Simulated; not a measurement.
**Single-point calculation, with input and output: Ti**

- system: Ti (P-1, 6 atoms in the cell)
- method: DFT PBE, scalar-relativistic, plane waves, PAW, no spin polarisation

The structure derives from an entry of the Crystallography Open Database. It belongs to a series of runs on one base structure; here: band edges of the strained film's bulk. Figures and captions count atoms from 1; the log counts them from 0 in places.

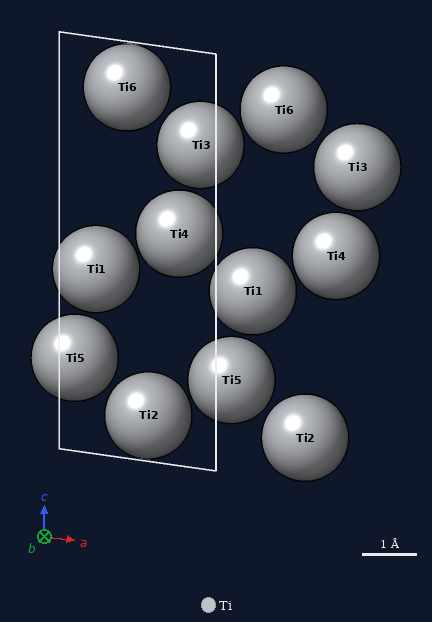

*The structure as given in the input (spheres-only view of the reduced cell, repeated 2 × 1 × 1, along the b axis; atoms are numbered from 1 in the order of the input). An atom can appear more than once, as a periodic image.*

**Input**
```yaml
crystal:
  lattice:
    - [5.7610605296, -1.56718e-05, -0.0101921852]
    - [-2.8805537725, 8.6415712916, -0.0214789265]
    - [-1.7007559454, 1.1017851807, 2.1666782089]
  atoms:
    - { symbol: Ti, position: [0.2504524064, 0.4433948784, 0.5984646345] }
    - { symbol: Ti, position: [0.2504524064, 0.1100615451, 0.5984646345] }
    - { symbol: Ti, position: [0.2504524064, 0.7767282117, 0.5984646345] }
    - { symbol: Ti, position: [0.7495475936, 0.5566051216, 0.4015353655] }
    - { symbol: Ti, position: [0.7495475936, 0.2232717883, 0.4015353655] }
    - { symbol: Ti, position: [0.7495475936, 0.8899384549, 0.4015353655] }
basis:
  ecutwfc: 420
kpoints:
  mp_grid: { grid: [7, 4, 16] }
hamiltonian:
  xc: pbe
scf:
  occupations: { method: gaussian, width: 0.1 }
output:
  forces: true
  stress: true
  eigenvalues: true
```

Launched with:
```bash
dft run input.yaml --threads 8 --pin off --max-ram 20480MiB --backend cpu --events-out ev --progress --plain --runs-dir out
```

**Output**
```
Engine: dft, aarch64-unknown-linux-gnu
Pseudopotentials: kind: paw
Pseudopotential: Ti, paw, valence charge 12, recommended cutoff 420 eV (normal), Ti.paw
Functional definition: PBE
  parameter kappa = 0.804
  parameter beta = 0.06672455060314922
  exchange = pbe_x(kappa = kappa, mu = beta*pi^2/3)
  correlation = pbe_c(beta = beta)
Crystal: 6 atoms, lattice volume = 107.886 Å³
Basis set: ecut = 420 eV, 2085 PW (Γ), exchange–correlation on 80×128×40 points (8 copies of the dense FFT grid, shifted against one another)
Bands: 44, of which v1, the nominal top of the filled ones, is band 36 counted from 1 (35 counted from 0)
Symmetry: 6 space group operations
Space group: P-1 (ITA 2), of the structure as read, at distance tolerance 4.8e-5 Å
k-points: 226 of 448
Non-local potential: Ti, projectors of the file, l = 0: 3, l = 1: 2, l = 2: 3, l = 3: 1
PAW form: soft (Blöchl's): semilocal exchange-correlation on the pseudo side does not see the compensation charge
PAW one-centre angular grid: Ti, 590 points (default); XC on 64 Gauss nodes
Initial density: superposition of atomic densities (neutral atoms: chi_scale 0, normalization atom), corrected by the library's trained network
Initial wavefunctions: pseudopotential atomic-orbital guess
Functional: x = pbe(κ = 0.804, μ = 0.2195149727645171), c = pbe(β = 0.06672455060314922)
SCF iter   1: F=—  HF=-14997.861816 eV  |F-HF|=—  |Δ(HF+E_count)|=         —  Δρ=4.28e-3  dr2=8.27e-3  ethr=1.77e-3  ⟨swp⟩=6.5  Hψ=39504  notcnv=0
preconditioner: auto → Kerker (q_TF=auto, 2.550 Å⁻¹)  [metal: Δε(μ)=0.003 eV  Ē_g=2.340 eV  σ=0.100 eV  W_gap=0.02  n_scr=28 (ndim 8)  ℏωp=17.5 eV  f_vac=0.000  D(μ)=7.42/eV (n_scr^D=78)]
SCF iter   2: F=—  HF=-14997.861183 eV  |F-HF|=—  |Δ(HF+E_count)|=   6.33e-4  Δρ=2.43e-3  dr2=3.34e-3  ethr=1.15e-5  ⟨swp⟩=2.0  Hψ=13672  notcnv=0  defer=1
SCF iter   3: F=—  HF=-14997.861697 eV  |F-HF|=—  |Δ(HF+E_count)|=   5.14e-4  Δρ=5.11e-4  dr2=1.67e-4  ethr=4.65e-6  ⟨swp⟩=3.0  Hψ=19678  notcnv=0  defer=1
SCF iter   4: F=—  HF=-14997.861677 eV  |F-HF|=—  |Δ(HF+E_count)|=   1.92e-5  Δρ=1.73e-4  dr2=2.11e-5  ethr=2.32e-7  ⟨swp⟩=2.0  Hψ=16480  notcnv=0  defer=3
SCF iter   5: F=—  HF=-14997.861670 eV  |F-HF|=—  |Δ(HF+E_count)|=   7.80e-6  Δρ=7.12e-5  dr2=3.61e-6  ethr=2.93e-8  ⟨swp⟩=1.0  Hψ=9831  notcnv=0  defer=3
SCF iter   6: F=—  HF=-14997.861670 eV  |F-HF|=—  |Δ(HF+E_count)|=   7.00e-7  Δρ=1.41e-5  dr2=1.81e-7  ethr=5.02e-9  ⟨swp⟩=1.9  Hψ=12085  notcnv=0  defer=3
SCF iter   7: F=-14997.861670 eV  HF=-14997.861670 eV  |F-HF|=1.53e-9  |Δ(HF+E_count)|=   1.15e-8  Δρ=1.95e-6  dr2=3.75e-9  ethr=1.39e-10  ⟨swp⟩=7.0  Hψ=31774  notcnv=0
the search or the solves at the SCF's close seem to have found levels that the self-consistency loop had missed (the run counts 1). By its estimate they hold under 1e-12 electrons; where the run keeps them, the occupations were computed again with them
SCF 1 converged in 7 iterations: F = -14997.861670 eV  dr2 = 3.75e-9
  greatest PAW one-centre occupation: 0.999 electrons in one spin orbital (limit 2), on the Ti atom at site 5 (counted from 0), in its partial waves of l = 0
```

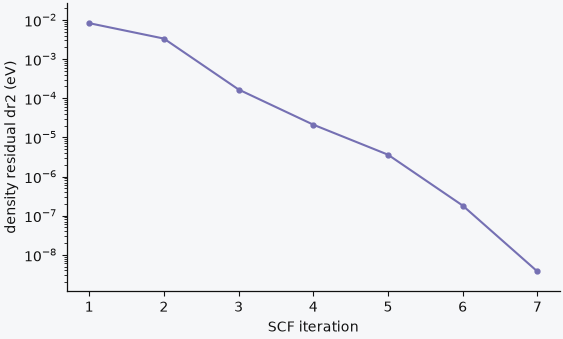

*Convergence of the self-consistent field: density residual dr2 against the SCF iteration.*

The residual falls at every step.

```
SCF converged after 7 iterations
Free energy (F): -14997.861670 eV
Harris-Foulkes:  -14997.861670 eV  (|F-HF|=1.53e-9)
Internal energy: -14997.824167 eV  (E = F + TS)
E sigma→0 (E₀):  -14997.842919 eV
Entropy (-TS):   -0.037503 eV (-6.251 meV/atom)
Fermi energy:    12.802761 eV
--- Per-component energies (eV) ---
  E_band       = -985.531412
  E_kinetic    = 1629.157239
  E_local      = -4995.857343  (includes V_loc(G=0)·N_el)
  E_nonlocal   = 48.277656
  E_hartree    = 2043.127857
  E_xc         = -583.022706
  E_vxc        = -729.204307  (∫ρ·V_xc dr)
  E_paw        = -6284.806697  (= ΣΔE_a)
  E_vpaw       = -1024.164341  (= ΣTr[D̂ρ^β])
  E_aug_tail   = 0.000729  (compensation charges beyond the density's cutoff)
  E_ewald      = -6854.700903
  E_smearing   = -0.037503  (= −TS)
  E_closure    = -0.000000  (closes the sum)
  Σ components = -14997.861670   (vs F -14997.861670, Δ=0.00e0)
--- Forces (eV/Å), atoms counted from 1 ---
  atom   1  Ti     0.00415171     0.00664766    -0.00412489
  atom   2  Ti     0.00415171     0.00664766    -0.00412489
  atom   3  Ti     0.00415171     0.00664766    -0.00412489
  atom   4  Ti    -0.00415171    -0.00664766     0.00412489
  atom   5  Ti    -0.00415171    -0.00664766     0.00412489
  atom   6  Ti    -0.00415171    -0.00664766     0.00412489
  max |Σ_I F_I| component: 1.73e-18 eV/Å
--- Stress (GPa, compression-positive) ---
       -6.525246       1.705613       0.034941
        1.705613      -3.990083      -0.012139
        0.034942      -0.012139      -0.070575
  P = ⅓ Tr σ = -3.5286 GPa (-35.286 kbar)
--- Band table (eV; the first three rows and the last of 226) ---
  k-point 0: bands = ["-44.0262", "-43.9523", "-43.9523", "-43.9049", "-43.8821", "-43.8821", "-20.5920", "-20.4137", "-20.4137", "-20.3365", "-20.3365", "-20.2445", "-20.2445", "-20.1005", "-20.1005", "-20.0512", "-20.0512", "-20.0393", "-19.9821", "-19.9699", "-19.9559", "-19.9559", "-19.9214", "-19.9020", "6.7399", "9.2633", "9.2633", "10.2524", "11.2428", "11.2428", "11.4905", "11.4905", "12.2624", "12.2624", "13.2381", "13.2381", "13.2750", "13.4945", "13.5697", "13.6033", "13.6033", "13.8257", "13.9392", "13.9392"]
  k-point 1: bands = ["-44.0209", "-43.9597", "-43.9405", "-43.9048", "-43.8873", "-43.8795", "-20.5758", "-20.4277", "-20.4218", "-20.3347", "-20.2983", "-20.2822", "-20.2060", "-20.1064", "-20.0965", "-20.0655", "-20.0452", "-20.0424", "-20.0003", "-19.9753", "-19.9717", "-19.9652", "-19.9270", "-19.9231", "6.8902", "8.9605", "9.7258", "10.3128", "11.1822", "11.2757", "11.3987", "11.6599", "12.1493", "12.2547", "13.2258", "13.2287", "13.2843", "13.3254", "13.4984", "13.5334", "13.5958", "13.8908", "13.9406", "13.9581"]
  k-point 2: bands = ["-44.0058", "-43.9615", "-43.9262", "-43.9044", "-43.8945", "-43.8799", "-20.5305", "-20.4461", "-20.4255", "-20.3506", "-20.2749", "-20.2219", "-20.2096", "-20.1371", "-20.0819", "-20.0747", "-20.0625", "-20.0510", "-20.0386", "-20.0111", "-19.9971", "-19.9867", "-19.9779", "-19.9406", "7.3272", "8.8603", "10.2530", "10.4767", "11.1096", "11.3074", "11.4601", "11.7392", "11.9862", "12.1663", "12.6712", "13.1387", "13.2018", "13.4176", "13.5247", "13.5320", "13.5880", "13.8272", "13.9355", "13.9377"]
  k-point 225: bands = ["-43.9901", "-43.9405", "-43.9355", "-43.9260", "-43.9084", "-43.8927", "-20.4847", "-20.4216", "-20.4143", "-20.4035", "-20.3199", "-20.1776", "-20.1618", "-20.1426", "-20.0817", "-20.0727", "-20.0711", "-20.0356", "-20.0245", "-19.9951", "-19.9934", "-19.9711", "-19.9694", "-19.9325", "7.8583", "9.4562", "9.5146", "10.0781", "10.5566", "10.7154", "11.9016", "11.9926", "12.2669", "12.4825", "12.6693", "12.8818", "13.0435", "13.1855", "13.3224", "13.4339", "13.4738", "13.6506", "13.8296", "14.0048"]
```

**Key numbers**

| quantity | value |
| --- | --- |
| outcome | converged |
| space group (tolerance 0.01 Å) | P-1 (2) |
| electrons treated | 72 |
| free energy | −14997.8617 eV |
| Fermi energy | 12.803 eV |
| gap on the k-point mesh | none (metallic) |
| pressure | −3.53 GPa |
| largest force (length of the vector) | 0.009 eV/Å |
| hardware | 8 threads of Arm Neoverse V1, 24 GiB of memory available, shared host |
| wall time | 11 s (CPU time 82 s) |
| peak memory | 1.1 GiB |
